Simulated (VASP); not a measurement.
# How the atoms of Ga₂O₃ vibrate

Ga₂O₃, monoclinic, space group C2/m (No. 12), with a = 12.158 Å, b = 3.024 Å, c = 5.766 Å and β = 103.7°. Drawn are two of the zone-centre modes. The arrows give direction and relative size of each atom's displacement. Modes computed with LDA in VASP (8 × 8 × 4 k-points), at the computed lattice constants.

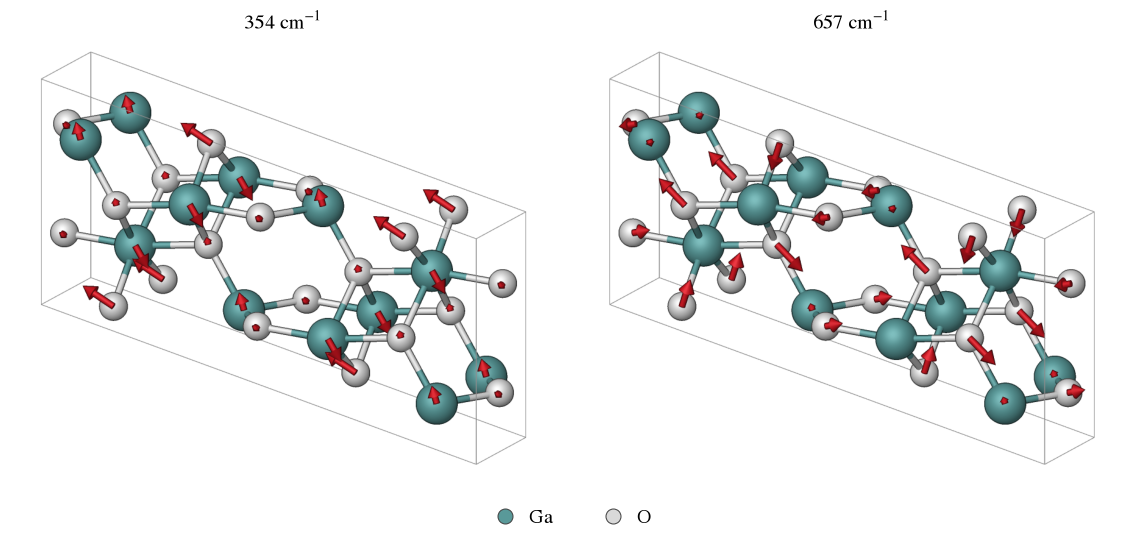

- The mode at 354 cm⁻¹: Ga has 75 % of the kinetic energy.
- The mode at 657 cm⁻¹: O has 91 % of the kinetic energy.

The run (VASP, finite displacements, LDA, Ga2O3, 10 atoms, k-mesh 8×8×4, cutoff 560 eV) took 16 min on 16 MPI ranks of AMD EPYC 9R45 (Zen 5), shared host.
